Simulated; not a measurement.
# KF: infrared lines

Carobbiite (KF, space group Fm3̄m, No. 225), a = 5.162 Å. The modes were computed with LDA by linear response (a plane-wave cutoff of 420 eV and 8 × 8 × 8 k-points), at the computed lattice constants. Each line is drawn with a width of 10 cm⁻¹, chosen for the plot; the lines are those of transverse modes, and the longitudinal ones of polar modes lie higher.

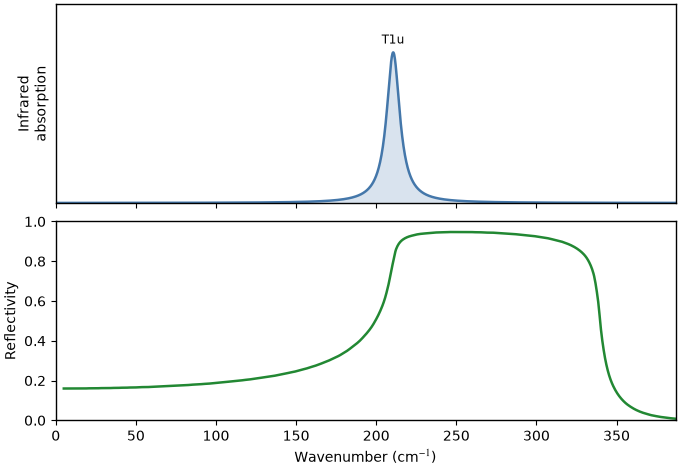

With two atoms in the primitive cell there are 3 optical modes. The two transverse ones lie at 210.6 cm⁻¹; the longitudinal one is lifted by its electric field. The vibrations raise the dielectric constant from 2.10 (electrons alone) to 5.43. By the Lyddane–Sachs–Teller relation the longitudinal partner of the single infrared mode then lies at 339 cm⁻¹. More than 80 % of the light is reflected from about 210 to 330 cm⁻¹: the reststrahlen band. The reflectivity treats each mode as an oscillator whose damping is assumed to be 2 % of its frequency.

The run (DFPT phonons, LDA, KF, 2 atoms, k-mesh 8×8×8, cutoff 420 eV) took 3.6 s on 4 threads of Intel Xeon Platinum 8488C (Sapphire Rapids), shared host.
